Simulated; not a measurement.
**Run report: LiHF$_{2}$, single-point calculation**

- system: LiHF$_{2}$ (Cm, 4 atoms in the cell)
- method: DFT, LDA, plane waves, PAW, no spin polarisation

The structure derives from a Materials Project entry. Figures and captions count atoms from 1; the log counts them from 0 in places.

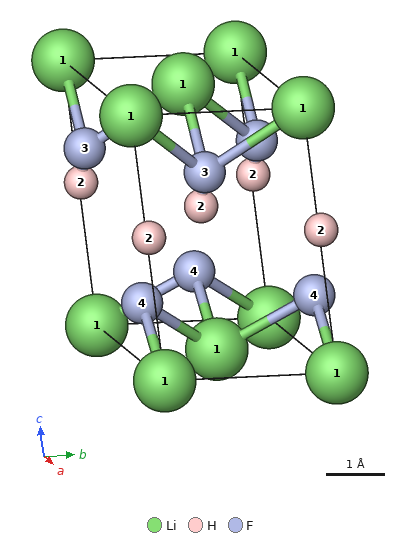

**Figure 1.** The structure as given in the input (ball-and-stick view of the cell 2 times as large as that of the calculation, set on its symmetry axes, seen slightly off an axis; atoms are numbered from 1 in the order of the input). An atom can appear more than once, as a periodic image.

**Input file**
```yaml
crystal:
  lattice:
    - [2.547496, -1.534899, 0.0]
    - [2.547496, 1.534899, 0.0]
    - [-2.526944, 0.0, 4.20152]
  atoms:
    - { symbol: Li, position: [0.0, 0.0, 0.0] }
    - { symbol: H, position: [0.03986257, 0.03986257, 0.54763338] }
    - { symbol: F, position: [0.16994043, 0.16994043, 0.70306862] }
    - { symbol: F, position: [0.790197, 0.790197, 0.249298] }
kpoints:
  mp_grid: { grid: [8, 8, 5], shift: [0.5, 0.5, 0.5] }
scf:
  occupations: { method: fermi_dirac, width: 0.03 }
  convergence: { dr2_threshold: 1.0e-11 }
hamiltonian:
  xc: lda
  pseudopotentials: { kind: paw }
output:
  forces: true
  stress: true
  eigenvalues: true
  populations: true
basis:
  ecutwfc: "51.4 Ry"
```

Launch command:
```bash
dft run input.yaml --threads 1 --pin off --max-ram 3072MiB --backend cpu --events-out ev --progress --plain --runs-dir out
```

**What the program printed**
```
Engine: dft, x86_64-unknown-linux-gnu
Pseudopotentials: kind: paw
Pseudopotential: Li, paw, valence charge 3, recommended cutoff 420 eV (normal), Li.paw
Pseudopotential: H, paw, valence charge 1, recommended cutoff 420 eV (normal), H.paw
Pseudopotential: F, paw, valence charge 7, recommended cutoff 420 eV (normal), F.paw
Functional definition: SPW92
  exchange = slater_x
  correlation = pw_c
Crystal: 4 atoms, lattice volume = 32.857 Å³
Basis set: ecut = 699.3326265218916 eV, 1391 PW (Γ)
Bands: 13, of which v1, the nominal top of the filled ones, is band 9 counted from 1 (8 counted from 0)
Symmetry: 2 space group operations
Space group: Cm (ITA 8), of the structure as read, at distance tolerance 3.2e-5 Å
k-points: 92 of 320 (time reversal used)
Non-local potential: Li, projectors of the file, l = 0: 3, l = 1: 2, l = 2: 1
Non-local potential: H, projectors of the file, l = 0: 2, l = 1: 1
Non-local potential: F, projectors of the file, l = 0: 2, l = 1: 2, l = 2: 1
PAW form: soft (Blöchl's): semilocal exchange-correlation on the pseudo side does not see the compensation charge
PAW frozen core: F, regenerated for the run's functional, and the local potential with it (the file was generated under x = pbe(κ = 0.804, μ = 0.2195149727645171), c = pbe(β = 0.06672455060314922))
PAW one-centre angular grid: Li, 110 points (default); XC on 64 Gauss nodes
PAW one-centre angular grid: H, 110 points (default); XC on 64 Gauss nodes
PAW one-centre angular grid: F, 110 points (default); XC on 64 Gauss nodes
Initial density: superposition of atomic densities (neutral atoms: chi_scale 0, normalization atom), corrected by the library's trained network
Initial wavefunctions: pseudopotential atomic-orbital guess
Functional: x = slater, c = lda
SCF iter   1: F=—  HF=-1804.922826 eV  |F-HF|=—  |Δ(HF+E_count)|=         —  Δρ=1.58e-2  dr2=4.86e-2  ethr=1.77e-3  ⟨swp⟩=5.7  Hψ=6401  notcnv=0
preconditioner: auto → none  [insulator: Δε(μ)=7.238 eV  Ē_g=21.027 eV  σ=0.030 eV  W_gap=1.00  n_scr=4 (ndim 8)  ℏωp=25.9 eV  f_vac=0.047  D(μ)=0.00/eV (n_scr^D=0)  ε∞_Penn≈2.5]
SCF iter   2: F=—  HF=-1804.904862 eV  |F-HF|=—  |Δ(HF+E_count)|=   1.80e-2  Δρ=7.59e-3  dr2=5.91e-3  ethr=2.70e-4  ⟨swp⟩=2.8  Hψ=3067  notcnv=0
SCF iter   3: F=—  HF=-1804.902687 eV  |F-HF|=—  |Δ(HF+E_count)|=   2.18e-3  Δρ=3.07e-3  dr2=1.07e-3  ethr=3.28e-5  ⟨swp⟩=2.4  Hψ=2461  notcnv=0
SCF iter   4: F=—  HF=-1804.902545 eV  |F-HF|=—  |Δ(HF+E_count)|=   1.42e-4  Δρ=1.62e-3  dr2=4.52e-4  ethr=5.93e-6  ⟨swp⟩=3.0  Hψ=2747  notcnv=0
SCF iter   5: F=—  HF=-1804.902399 eV  |F-HF|=—  |Δ(HF+E_count)|=   1.46e-4  Δρ=3.71e-4  dr2=1.62e-5  ethr=2.51e-6  ⟨swp⟩=2.6  Hψ=2065  notcnv=0
SCF iter   6: F=—  HF=-1804.902399 eV  |F-HF|=—  |Δ(HF+E_count)|=   1.38e-7  Δρ=6.01e-5  dr2=4.38e-7  ethr=8.99e-8  ⟨swp⟩=2.1  Hψ=1934  notcnv=0
SCF iter   7: F=—  HF=-1804.902399 eV  |F-HF|=—  |Δ(HF+E_count)|=   1.58e-7  Δρ=8.26e-6  dr2=5.58e-9  ethr=2.43e-9  ⟨swp⟩=2.0  Hψ=1880  notcnv=0
SCF iter   8: F=—  HF=-1804.902399 eV  |F-HF|=—  |Δ(HF+E_count)|=   1.00e-9  Δρ=5.89e-7  dr2=6.78e-11  ethr=3.10e-11  ⟨swp⟩=2.2  Hψ=2007  notcnv=0
SCF iter   9: F=-1804.902399 eV  HF=-1804.902399 eV  |F-HF|=9.09e-13  |Δ(HF+E_count)|=  2.48e-11  Δρ=1.26e-7  dr2=1.79e-12  ethr=1.00e-12  ⟨swp⟩=6.0  Hψ=5146  notcnv=0
SCF 1 converged in 9 iterations: F = -1804.902399 eV  dr2 = 1.79e-12
  greatest PAW one-centre occupation: 1.000 electrons in one spin orbital (limit 2), on the Li atom at site 0 (counted from 0), in its partial waves of l = 0
```

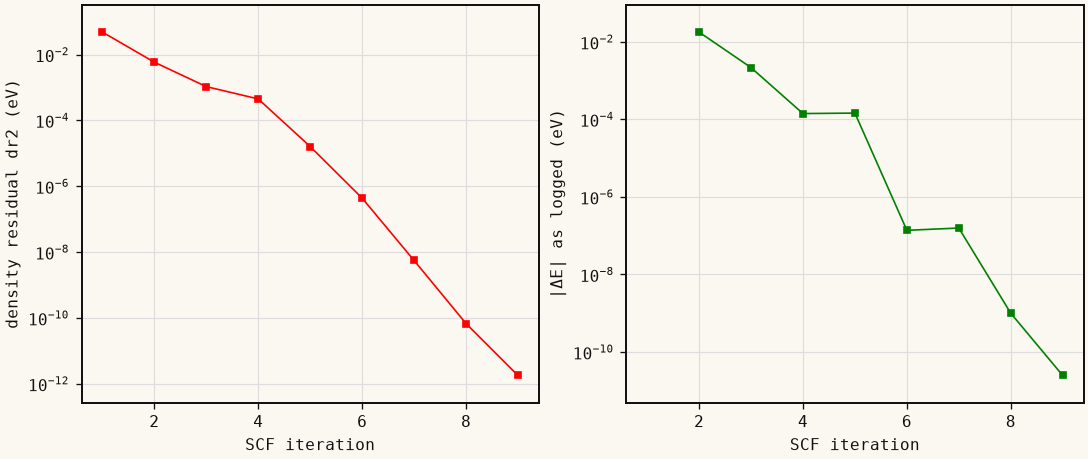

**Figure 2.** Convergence of the self-consistent field: density residual dr2 and size of the energy change against the SCF iteration. The residual falls at every step.

```
SCF converged after 9 iterations
Free energy (F): -1804.902399 eV
Harris-Foulkes:  -1804.902399 eV  (|F-HF|=9.09e-13)
Internal energy: -1804.902399 eV  (E = F + TS)
E sigma→0 (E₀):  -1804.902399 eV
Fermi energy:    3.500625 eV
--- Per-component energies (eV) ---
  E_band       = -211.011672
  E_kinetic    = 454.088071
  E_local      = -1401.540270  (includes V_loc(G=0)·N_el)
  E_nonlocal   = 126.366775
  E_hartree    = 494.300383
  E_xc         = -175.741543
  E_vxc        = -227.734048  (∫ρ·V_xc dr)
  E_paw        = -398.022510  (= ΣΔE_a)
  E_vpaw       = -150.793208  (= ΣTr[D̂ρ^β])
  E_aug_tail   = 0.000248  (compensation charges beyond the density's cutoff)
  E_ewald      = -904.580055
  E_core_change = 0.226503  (= ΣΔE_core)
  E_smearing   = -0.000000  (= −TS)
  E_closure    = 0.000000  (closes the sum)
  Σ components = -1804.902399   (vs F -1804.902399, Δ=0.00e0)
--- Forces (eV/Å), atoms counted from 1 ---
  atom   1  Li    -0.02461696    -0.00000000     0.91578698
  atom   2  H    -11.99972179     0.00000000   -29.84883334
  atom   3  F     12.90044384    -0.00000000    31.95756757
  atom   4  F     -0.87610479     0.00000000    -3.02452058
  max |Σ_I F_I| component: 6.24e-7 eV/Å
--- Stress (GPa, compression-positive) ---
       14.768830      -0.000000      45.167661
       -0.000000      -5.704187      -0.000000
       45.167661      -0.000000     106.991616
  P = ⅓ Tr σ = 38.6854 GPa (386.854 kbar)
--- Band table (eV; the first three rows and the last of 92) ---
  k-point 0: bands = ["-40.9499", "-25.7467", "-19.2422", "-8.6753", "-3.6047", "-3.4450", "-1.1058", "-0.2968", "-0.2578", "7.3455", "11.1968", "15.5114", "17.3060"]
  k-point 1: bands = ["-40.9496", "-25.7369", "-19.2984", "-8.4339", "-3.6189", "-3.4621", "-1.5055", "-0.2840", "-0.2378", "7.8906", "10.5248", "17.1830", "17.3153"]
  k-point 2: bands = ["-40.9495", "-25.7357", "-19.3055", "-8.4156", "-3.5989", "-3.4679", "-1.5568", "-0.2765", "-0.2287", "8.1014", "10.2582", "17.2385", "17.7338"]
  k-point 91: bands = ["-40.9236", "-25.5577", "-19.0152", "-8.5599", "-4.7644", "-3.9271", "-1.8522", "-1.0644", "-0.8099", "10.8136", "13.1045", "14.5403", "14.8925"]
--- Löwdin populations: 4 sites ---
  site symbol       q [e]
     0     Li      2.2264
     1      H      0.5109
     2      F      7.4674
     3      F      7.6708
  spilling = 0.006916 (of n_electrons = 18.000000)
```

**File populations.tsv**
```
# site	symbol	l	j	q
# orbitals = lowdin
# n_electrons = 18.000000
# spilling = 0.006916
0	Li	0_1S	-	1.968573
0	Li	0_2S	-	0.257840
1	H	0_1S	-	0.510899
2	F	0_2S	-	1.718590
2	F	1_2P	-	5.748839
3	F	0_2S	-	1.886902
3	F	1_2P	-	5.783865
```

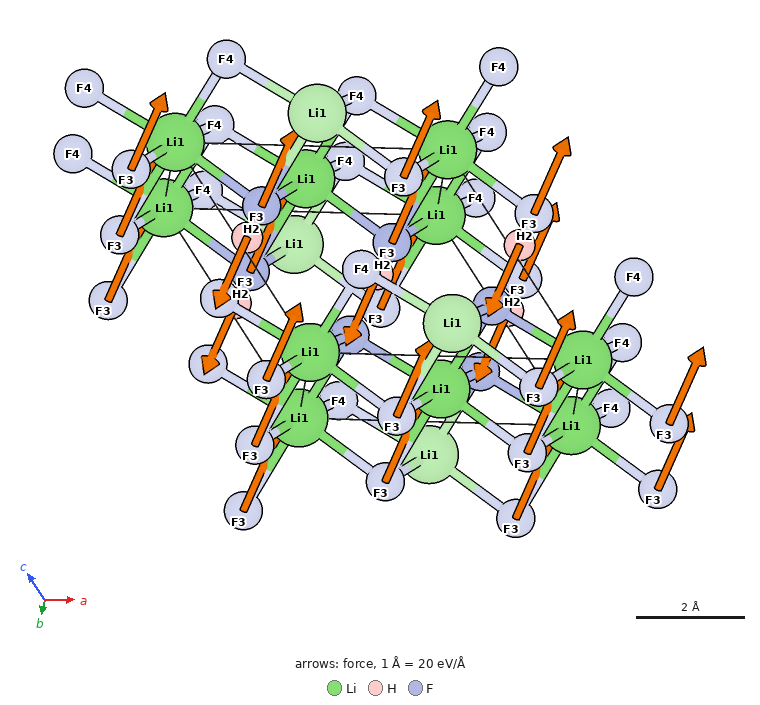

**Figure 3.** Forces on the atoms as orange arrows (ball-and-stick view of the cell 2 times as large as that of the calculation, set on its symmetry axes, seen at an oblique angle; neighbours outside the cell are drawn fainter; atoms are numbered from 1 in the order of the input); the smallest are left out. The largest act on F3 (34.46 eV/Å); H2 (32.17 eV/Å). The geometry is not a stationary point of this energy.

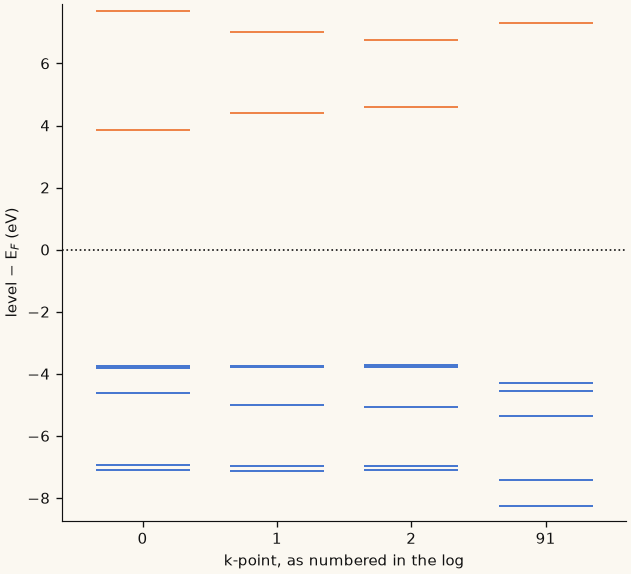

**Figure 4.** Kohn–Sham levels near the Fermi level (dotted) at the few k-points that the log prints; levels within 0.02 eV of each other stand side by side. Among these points the highest filled and lowest empty levels are 7.57 eV apart; the gap on the full mesh, 7.40 eV, has an edge at a point that isn't printed.

**Results in brief**

| quantity | value |
| --- | --- |
| outcome | converged |
| space group (tolerance 0.01 Å) | Cm (8) |
| electrons treated | 18 |
| free energy | −1804.9024 eV |
| Fermi energy | 3.501 eV |
| gap on the k-point mesh | 7.40 eV |
| pressure | 38.69 GPa |
| largest force (length of the vector) | 34.463 eV/Å |
| hardware | 1 thread of AMD EPYC (Zen 5), 32 GiB of memory available, shared host |
| wall time | 2.6 s |
| peak memory | 0.44 GiB |

**Notes**

Settings chosen away from the usual ones: basis.ecutwfc = "51.4 Ry", scf.convergence.dr2_threshold = 1e-11, kpoints.mp_grid.shift = [0.5, 0.5, 0.5].
